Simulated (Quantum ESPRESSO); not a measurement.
# NaFeO2: which magnetic order is lowest, part 2 of 2

Wanted: the moments of NaFeO2 and the energy of each order that was tried.

Quantum ESPRESSO 7.5; LDA; plane waves with GBRV 1.5 LDA potentials, no spin-orbit coupling.

So far, absolute magnetization (μB): step 2 (run 1, typed as ferro +) 4.56.

### 4. Run 3, typed as antiferro q=(0,1/2,1/2) +−

The cell is doubled to 8 atoms to hold this order.

pw.in

```
&CONTROL
  calculation = 'scf'
  prefix = 'pwscf'
  outdir = './tmp'
  pseudo_dir = './pseudo'
  disk_io = 'nowf'
/
&SYSTEM
  ibrav = 0
  nat = 8
  ntyp = 4
  ecutwfc = 40
  ecutrho = 280
  nbnd = 49
  occupations = 'smearing'
  smearing = 'fd'
  degauss = 0.00367493
  nspin = 2
  starting_magnetization(1) = 0
  starting_magnetization(2) = 0.25
  starting_magnetization(3) = -0.25
  starting_magnetization(4) = 0
/
&ELECTRONS
  conv_thr = 1.6d-08
  electron_maxstep = 150
  mixing_beta = 0.3
/
ATOMIC_SPECIES
Na     22.9898 na_lda_v1.5.uspp.F.UPF
Fe1    55.8450 fe_lda_v1.5.uspp.F.UPF
Fe2    55.8450 fe_lda_v1.5.uspp.F.UPF
O      15.9990 o_lda_v1.2.uspp.F.UPF
CELL_PARAMETERS angstrom
   1.5090029946    0.8712232851    5.3370547170
  -3.0180059892    1.7424465702   10.6741094340
  -1.5090029946   -0.8712232851   10.6741094340
ATOMIC_POSITIONS crystal
Na      0.0000000000    0.0000000000    0.0000000000
Na      0.0000000000    0.5000000000    0.0000000000
Fe1     0.5000000000    0.0000000000    0.5000000000
Fe2     0.5000000000    0.5000000000    0.5000000000
O       0.7651388400    0.0000000000    0.7651388400
O       0.7651388400    0.5000000000    0.7651388400
O       0.2348611600    0.0000000000    0.2348611600
O       0.2348611600    0.5000000000    0.2348611600
K_POINTS automatic
8 4 8 0 0 0
```

Run with:

```sh
> OMP_NUM_THREADS=1 mpirun -n 4 pw.x -nk 4 -in pw.in > pw.out
```

Output:

```text
     [... lines left out ...]
Program PWSCF v.7.5 starts
     [... lines left out ...]
     number of atoms/cell      =            8
     [... lines left out ...]
     number of electrons       =        74.00
     number of Kohn-Sham states=           49
     kinetic-energy cutoff     =      40.0000  Ry
     charge density cutoff     =     280.0000  Ry
     scf convergence threshold =      1.6E-08
     [... lines left out ...]
      4 Sym. Ops., with inversion, found
     [... lines left out ...]
     number of k points=    86  Fermi-Dirac smearing, width (Ry)=  0.0037
     [... lines left out ...]
     iteration # 14     ecut=    40.00 Ry     beta= 0.30
     [... lines left out ...]
     Magnetic moment per site  (integrated on atomic sphere of radius R)
     atom   1 (R=0.173)  charge=  8.0025  magn=  0.0067
     atom   2 (R=0.173)  charge=  8.0025  magn= -0.0067
     atom   3 (R=0.151)  charge= 13.2187  magn=  3.5192
     atom   4 (R=0.151)  charge= 13.2187  magn= -3.5192
     atom   5 (R=0.151)  charge=  5.5563  magn= -0.0973
     atom   6 (R=0.151)  charge=  5.5563  magn=  0.0973
     atom   7 (R=0.151)  charge=  5.5563  magn= -0.0973
     atom   8 (R=0.151)  charge=  5.5563  magn=  0.0973
     [... lines left out ...]
     the Fermi energy is     9.0179 ev
!    total energy              =    -820.25421925 Ry
     estimated scf accuracy    <          8.9E-09 Ry
     smearing contrib. (-TS)   =      -0.00174538 Ry
     [... lines left out ...]
     total magnetization       =    -0.00 Bohr mag/cell
     absolute magnetization    =     8.04 Bohr mag/cell
     convergence has been achieved in  14 iterations
```

Run time: 5.9 min. Hardware: 4 MPI ranks of Intel Xeon 6975P-C (Granite Rapids), shared host; peak memory 1.1 GiB; 24 min of CPU time.

Spin moment in the atom's sphere by atom:

| atom | spin moment in the atom's sphere (μB) |
| --- | --- |
| Na1 | 0.01 |
| Na2 | -0.01 |
| Fe3 | 3.52 |
| Fe4 | -3.52 |
| O5 | -0.10 |
| O6 | 0.10 |
| O7 | -0.10 |
| O8 | 0.10 |

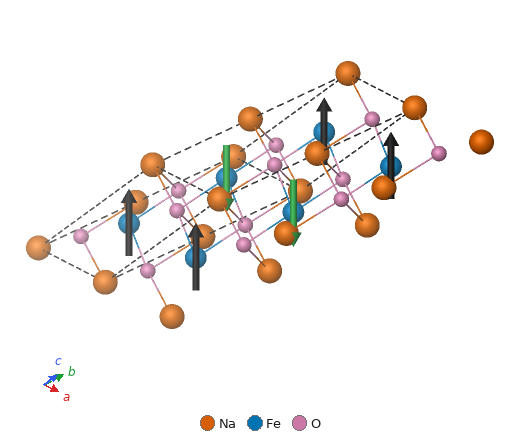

Spin moment in the atom's sphere as arrows, the longest 3.52 μB. Up and down stand for the sign. Arrows give size and sign along the axis of quantisation, drawn up and down the page. The two directions have two colours. Bonds to atoms that aren't drawn are left out. 2×1×1 cells are drawn. Some periodic images of atoms are drawn too.

This step gave:

```yaml
smearing_term_ts: 0.02375 eV
magnetization: 0 μB
absolute_magnetization: 8.04 μB
final_state: antiferromagnetic
```

### 5. Run 4 (no spin polarisation)

pw.in

```
&CONTROL
  calculation = 'scf'
  prefix = 'pwscf'
  outdir = './tmp'
  pseudo_dir = './pseudo'
  disk_io = 'nowf'
/
&SYSTEM
  ibrav = 0
  nat = 4
  ntyp = 3
  ecutwfc = 40
  ecutrho = 280
  nbnd = 27
  occupations = 'smearing'
  smearing = 'fd'
  degauss = 0.00367493
/
&ELECTRONS
  conv_thr = 8d-09
  electron_maxstep = 150
  mixing_beta = 0.3
/
ATOMIC_SPECIES
Na     22.9898 na_lda_v1.5.uspp.F.UPF
Fe     55.8450 fe_lda_v1.5.uspp.F.UPF
O      15.9990 o_lda_v1.2.uspp.F.UPF
CELL_PARAMETERS angstrom
   1.5090029946    0.8712232851    5.3370547170
  -1.5090029946    0.8712232851    5.3370547170
   0.0000000000   -1.7424465702    5.3370547170
ATOMIC_POSITIONS crystal
Na      0.0000000000    0.0000000000    0.0000000000
Fe      0.5000000000    0.5000000000    0.5000000000
O       0.7651388400    0.7651388400    0.7651388400
O       0.2348611600    0.2348611600    0.2348611600
K_POINTS automatic
8 8 8 0 0 0
```

Output:

```text
     [... lines left out ...]
Program PWSCF v.7.5 starts
     [... lines left out ...]
     number of atoms/cell      =            4
     [... lines left out ...]
     number of electrons       =        37.00
     number of Kohn-Sham states=           27
     kinetic-energy cutoff     =      40.0000  Ry
     charge density cutoff     =     280.0000  Ry
     scf convergence threshold =      8.0E-09
     [... lines left out ...]
     12 Sym. Ops., with inversion, found
     [... lines left out ...]
     number of k points=    65  Fermi-Dirac smearing, width (Ry)=  0.0037
     [... lines left out ...]
     iteration # 11     ecut=    40.00 Ry     beta= 0.30
     [... lines left out ...]
     the Fermi energy is     8.8602 ev
!    total energy              =    -410.09582299 Ry
     estimated scf accuracy    <          6.3E-09 Ry
     smearing contrib. (-TS)   =      -0.00599804 Ry
     [... lines left out ...]
     convergence has been achieved in  11 iterations
```

Run time: 16 s. Hardware: 4 MPI ranks; peak memory 0.39 GiB; 63 s of CPU time.

This step gave:

```
smearing term TS : 0.08161 eV
final state      : non-magnetic (no spin polarisation)
```

### 6. The states side by side

An order is kept where moments of 0.15 μB or more survive with the typed signs; meshes match where a doubled cell samples the same k points as the first cell.

Orders:

| start | final state | typed order kept | energy over the lowest (meV a seeded atom) | largest site moment (μB) | net moment (μB a cell of the first run) | mesh matched | CPU time (s) |
| --- | --- | --- | --- | --- | --- | --- | --- |
| ferro + | ferromagnetic | yes | 122.3 | 3.587 | 4.557 | yes | 176 |
| antiferro q=(1/2,1/2,1/2) +- | antiferromagnetic | yes | 117.7 | 3.583 | 0 | yes | 1510 |
| antiferro q=(0,1/2,1/2) +- | antiferromagnetic | yes | 0 | 3.519 | 0 | yes | 1415 |
| no spin polarisation | non-magnetic | - | 425.7 | 0 | 0 | yes | 63.18 |

### 7. Couplings from the energies

E = −Σ J e·e over ordered pairs of unit vectors, so each pair counts twice. As many shells are taken as there are differences of energy, so the couplings are solved for and no residual tests the model; further shells are folded in, and shells whose pairs keep their relative signs in all orders cancel and are not probed. Couplings from the energies:

| pair | distance (Å) | neighbours an atom | J (meV) |
| --- | --- | --- | --- |
| Fe-Fe | 3.018 | 6 | -14.9 |
| Fe-Fe | 5.614 | 6 | -0.384 |

### 8. Summary of results

| Item | Value |
| --- | --- |
| lowest state found | antiferromagnetic (from antiferro q=(0,1/2,1/2) +-) |
| largest site moment | 3.52 μB |
| next state with moments | antiferromagnetic, 118 meV a seeded atom higher |
| state without moments | 426 meV a seeded atom higher |
| J of the weightiest shell (Fe-Fe, 3.02 Å; E = −Σ J e·e, ordered pairs) | -14.9 meV |

What this shows: The largest moment changes by 1.9 % between the kept orders, as for well localised moments. Only these 4 starts were compared; other wavevectors, canted and longer-period orders were not. No Hubbard term acts here. In such compounds local and semilocal functionals without one often delocalise the d electrons, and can shrink or lose moments and miss the size, sign and order of the couplings. The smearing term is large for its width, so states at the Fermi level are partly filled: at this level the cell is a metal or has a gap of a few widths at most.

[Logs and program files are shortened in this print: banners, set-up blocks, solver, clock and traceback lines can be left out without a mark of their own.]

[Logs are printed without paths, hosts, clocks, repeated set-up lines and the standing remarks that a program may print on its own settings, such as how far it seeks lower states.]

[Hosts, paths, dates, database ids (printed as entryN), source tags and the programs' standing remarks are cut or masked in the printed files.]

[Where a cell is said to come from a database of computed structures, the database is the Materials Project.]
